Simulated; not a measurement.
# CHBClF: one structure at several levels

Aim: energy, forces and dipole at a structure displaced at random from a GFN2-xTB minimum, from CCSD(T) and from density functionals.

Program: an electronic-structure code, Gaussian basis. Level of theory: single points in def2-TZVPP. These are calculated values, not measurements.

Cores are frozen in the correlated methods.

## 1. Where the work starts

SMILES `FB=CCl`, 5 atoms, charge 0, spin multiplicity 1.

Atoms are counted from 1 here; the program's logs count them from 0.

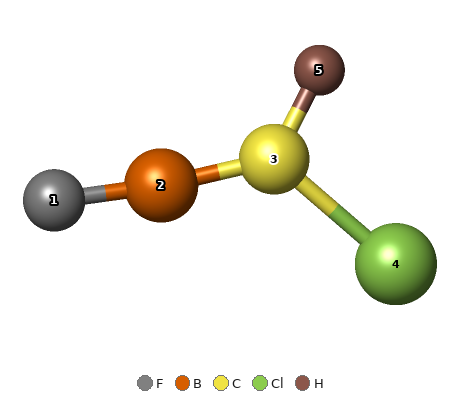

As it starts; fluorine grey, boron orange, carbon yellow, chlorine green, hydrogen brown; atoms are numbered from 1 in the order of the file.

Geometry (Å):

```mol
CHBClF
  3D, bonds by distance, orders not assigned

  5  4  0  0  0  0  0  0  0  0999 V2000
   -0.9144   -1.1846    1.6433 F   0  0
   -0.3841   -0.5037    0.6903 B   0  0
    0.2207    0.0787   -0.3929 C   0  0
   -0.3057    1.7171   -1.2361 Cl  0  0
    1.2818   -0.1336   -0.8830 H   0  0
  1  2  8  0
  2  3  8  0
  3  4  8  0
  3  5  8  0
M  END
```

## 2. CCSD(T)/def2-TZVPP

File run/in.yaml:

```yaml
crystal:
  periodic: [false, false, false]
  atoms:
    - {symbol: F, position_ang: [-0.914400, -1.184600, 1.643300]}
    - {symbol: B, position_ang: [-0.384100, -0.503700, 0.690300]}
    - {symbol: C, position_ang: [0.220700, 0.078700, -0.392900]}
    - {symbol: Cl, position_ang: [-0.305700, 1.717100, -1.236100]}
    - {symbol: H, position_ang: [1.281800, -0.133600, -0.883000]}
basis:
  gaussian: {orbitals: def2-TZVPP}
correlation: {method: ccsd_t}
output: {forces: true}
```

The command line of these runs was not kept.

The program printed (excerpt; [...] marks lines left out):

```text
Functional definition: HF
  name "HF"
  cite "Fock, Z. Phys. 61, 126 (1930) doi:10.1007/BF01340294"
  parent pbe
[...]
930 factors; integrals over basis functions are off by at most 7.5e-4 eV
[...]
mean field -16928.40065882 eV, -622.1072497296 hartree, gradient 2.7e-6 eV, S^2 0.000000; 0 other end points of the search recorded, 0 dependent functions left out
8 core orbitals not correlated: weight in the atoms' cores, before any rotation towards them, 1.000 or more for the frozen orbitals, at most 0.000 for the correlated occupied ones
reference -16928.40065882 eV, -622.1072497296 hartree; 11, 11 occupied and 130, 130 virtual orbitals, 930 factors
second order -18.50898461 eV of doubles, -0.00000000 eV of singles
cycle   1  -18.71892574 eV  change   -2.1e-1 eV  update   9.7e-2
[...]
cycle  13  -19.25961763 eV  change   -7.7e-7 eV  update   1.3e-6
perturbative correction -0.80795154 eV, -0.0296916714 hartree
[...]
Total energy: -16948.46822799 eV, -622.8447192944 hartree
Atom 0 at    -0.914400    -1.184600     1.643300 Å, force    -0.076766     0.125485    -0.012085 eV/Å
Atom 1 at    -0.384100    -0.503700     0.690300 Å, force    -0.405477    -0.538879     0.732695 eV/Å
Atom 2 at     0.220700     0.078700    -0.392900 Å, force     2.852618     2.394268    -3.479883 eV/Å
Atom 3 at    -0.305700     1.717100    -1.236100 Å, force     0.234237    -2.008370     1.269265 eV/Å
Atom 4 at     1.281800    -0.133600    -0.883000 Å, force    -2.604612     0.027496     1.490007 eV/Å
Dipole moment:     0.067036    -0.310655     0.259684 e Å
```

Wall time 42 s (4 threads, shared host); peak memory 1.9 GiB.

## 3. PBE0-D4/def2-TZVPP

Edit run/in.yaml of step 2 so:

```diff
@@ -10,3 +10,3 @@
   gaussian: {orbitals: def2-TZVPP}
-correlation: {method: ccsd_t}
-output: {forces: true}
+hamiltonian: {xc: pbe0, dispersion: d4}
+output: {forces: true, orbitals: {seedname: orbitals}}
```

The log in run was not kept; the run's report gives a total energy of -16961.129604 eV.

Wall time 0.7 s (4 threads, shared host); peak memory 0.29 GiB.

## 4. wB97M-V/def2-TZVPP

Edit run/in.yaml of step 3 so:

```diff
@@ -10,3 +10,3 @@
   gaussian: {orbitals: def2-TZVPP}
-hamiltonian: {xc: pbe0, dispersion: d4}
-output: {forces: true, orbitals: {seedname: orbitals}}
+hamiltonian: {xc: {name: wB97M-V}}
+output: {forces: true}
```

The program printed (excerpt; [...] marks lines left out):

```text
Functional definition: wB97M-V
  name "wB97M-V"
  cite "Mardirossian & Head-Gordon, J. Chem. Phys. 144, 214110 (2016) doi:10.1063/1.4952647"
  cite "Becke, J. Chem. Phys. 107, 8554 (1997) doi:10.1063/1.475007"
  cite "Vydrov & Van Voorhis, J. Chem. Phys. 133, 244103 (2010) doi:10.1063/1.3521275"
  # Of w^i u^j: cxij and so on, Table III.
[...]
  gx(w, u) = 1 - cx + cx01*u + cx10*w
  gss(w, u) = css00 + css04*u^4 + css10*w + css20*w^2 + css43*w^4*u^3
  gos(w, u) = cos00 + cos10*w + (cos20 + cos21*u)*w^2 + (cos60 + cos61*u)*w^6
[...]
      + integral(e_c_pw_mod_opposite_spin*gos(b97_w_opposite, b97_u_opposite)) + vv10(b, c)
874 factors; their error is unknown
171 factors; integrals over basis functions are off by at most 4.8e-5 eV
[...]
mean field -16968.16619692 eV, -623.5686063008 hartree, gradient 8.5e-5 eV, S^2 0.000000; 0 other end points of the search recorded, 0 dependent functions left out
[...]
reference -16968.16623855 eV, -623.5686078305 hartree; 19, 19 occupied and 130, 130 virtual orbitals, 874 factors
Total energy: -16968.16623855 eV, -623.5686078305 hartree
Atom 0 at    -0.914400    -1.184600     1.643300 Å, force     0.010975     0.227915    -0.123469 eV/Å
Atom 1 at    -0.384100    -0.503700     0.690300 Å, force    -0.260775    -0.396976     0.353935 eV/Å
Atom 2 at     0.220700     0.078700    -0.392900 Å, force     2.635161     2.313094    -3.093988 eV/Å
Atom 3 at    -0.305700     1.717100    -1.236100 Å, force     0.290639    -2.189572     1.359540 eV/Å
Atom 4 at     1.281800    -0.133600    -0.883000 Å, force    -2.675999     0.045538     1.503981 eV/Å
Dipole moment:     0.064826    -0.335332     0.288925 e Å
```

It took 1.7 s on 4 threads, shared host; peak memory 0.37 GiB.

## 5. r2SCAN-D4/def2-TZVPP

Edit run/in.yaml of step 4 so:

```diff
@@ -10,3 +10,3 @@
   gaussian: {orbitals: def2-TZVPP}
-hamiltonian: {xc: {name: wB97M-V}}
+hamiltonian: {xc: r2scan, dispersion: d4}
 output: {forces: true}
```

The log in run was not kept; the run's report gives a total energy of -16967.029603 eV.

Wall time 1 s (4 threads, shared host); peak memory 0.2 GiB.

## 6. PBE-D4/def2-TZVPP

Edit run/in.yaml of step 5 so:

```diff
@@ -10,3 +10,3 @@
   gaussian: {orbitals: def2-TZVPP}
-hamiltonian: {xc: r2scan, dispersion: d4}
+hamiltonian: {xc: pbe, dispersion: d4}
 output: {forces: true}
```

The log in run was not kept; the run's report gives a total energy of -16960.124736 eV.

Wall time 0.55 s (4 threads, shared host); peak memory 0.18 GiB.

## 7. r2SCANh-D4/def2-TZVPP

Edit run/in.yaml of step 6 so:

```diff
@@ -10,3 +10,3 @@
   gaussian: {orbitals: def2-TZVPP}
-hamiltonian: {xc: pbe, dispersion: d4}
+hamiltonian: {xc: {name: r2SCANh}, dispersion: d4}
 output: {forces: true}
```

The log in run was not kept; the run's report gives a total energy of -16966.729276 eV.

Run time: 1 s. Hardware: 4 threads, shared host; peak memory 0.3 GiB.

## 8. BLYP-D4/def2-TZVPP

Edit run/in.yaml of step 7 so:

```diff
@@ -10,3 +10,3 @@
   gaussian: {orbitals: def2-TZVPP}
-hamiltonian: {xc: {name: r2SCANh}, dispersion: d4}
+hamiltonian: {xc: {name: BLYP}, dispersion: d4}
 output: {forces: true}
```

The log in run was not kept; the run's report gives a total energy of -16969.590972 eV.

It took 0.55 s on 4 threads, shared host; peak memory 0.18 GiB.

## 9. Comparison

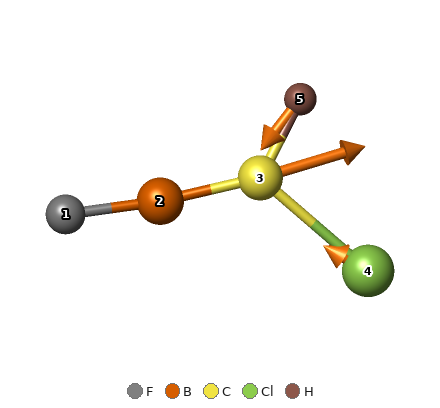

Forces at CCSD(T); the longest arrow is 5.10 eV/Å.

| method | RMS force component (eV/Å) | RMS error against CCSD(T) (eV/Å) | angle to CCSD(T) forces (°) | dipole (D) |
| --- | --- | --- | --- | --- |
| CCSD(T) | 1.667 | reference | reference | 1.97 |
| PBE0-D4 | 1.633 | 0.173 | 5.9 | 2.06 |
| wB97M-V | 1.601 | 0.177 | 5.7 | 2.15 |
| r2SCAN-D4 | 1.567 | 0.147 | 3.8 | 2.10 |
| PBE-D4 | 1.519 | 0.191 | 4.3 | 1.96 |
| r2SCANh-D4 | 1.605 | 0.169 | 5.5 | 2.12 |
| BLYP-D4 | 1.424 | 0.329 | 8.2 | 1.95 |

Energy less the free neutral atoms in their ground states at the same level (atoms from separate runs):

Differences are taken before rounding.

| method | rung | energy less atoms (eV) | from CCSD(T) (eV) |
| --- | --- | --- | --- |
| PBE-D4 | GGA | -20.133 | -1.730 |
| BLYP-D4 | GGA | -19.434 | -1.031 |
| r2SCAN-D4 | meta-GGA | -19.393 | -0.991 |
| PBE0-D4 | hybrid | -19.367 | -0.965 |
| r2SCANh-D4 | hybrid | -19.140 | -0.738 |
| wB97M-V | range-separated hybrid | -19.267 | -0.864 |
| Hartree-Fock | wavefunction | -13.442 | +4.961 |
| MP2 | wavefunction | -19.274 | -0.872 |
| CCSD | wavefunction | -17.936 | +0.467 |
| CCSD(T) | wavefunction | -18.402 | 0 |

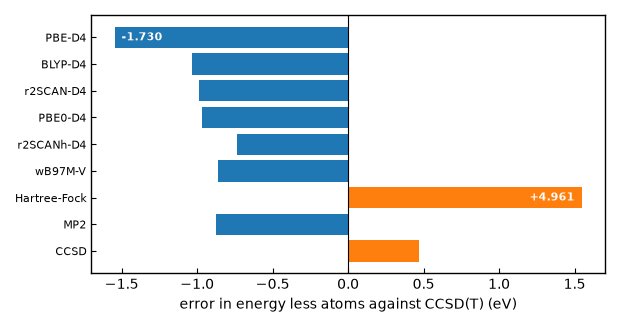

Deviations from CCSD(T), method by method. Bars with a number in them are cut short.

What each level took, beside its miss in the forces (shared host):

| method | time | RMS force error (eV/Å) |
| --- | --- | --- |
| CCSD(T) | 42 s | 0 |
| PBE0-D4 | 0.7 s | 0.173 |
| wB97M-V | 1.7 s | 0.177 |
| r2SCAN-D4 | 1 s | 0.147 |
| PBE-D4 | 0.55 s | 0.191 |
| r2SCANh-D4 | 1 s | 0.169 |
| BLYP-D4 | 0.55 s | 0.329 |

## 10. Results

```
                                  quantity                                                                                              value
energy less free atoms, CCSD(T)/def2-TZVPP                                                                                         -18.402 eV
                       RMS force component                                                               1.424 to 1.667 eV/Å over the methods
                           RMS force error  PBE0-D4 0.173, wB97M-V 0.177, r2SCAN-D4 0.147, PBE-D4 0.191, r2SCANh-D4 0.169, BLYP-D4 0.329 eV/Å
                    HOMO and LUMO, PBE0-D4                                                                                 -6.84 and -2.41 eV
                             T1 diagnostic                                                                                              0.014
```

What this shows: Against CCSD(T) the functionals' energies less atoms differ by -1.730 to -0.738 eV, PBE-D4 by -1.730 eV. A larger basis would deepen the CCSD(T) value, while the functionals are nearly converged already, so the order here is not reliable. The forces of r2SCAN-D4 come nearest to CCSD(T), those of BLYP-D4 are farthest. Frozen-core CCSD(T) forces in triple zeta carry basis errors of their own, and this is one geometry, so small gaps rank nothing.
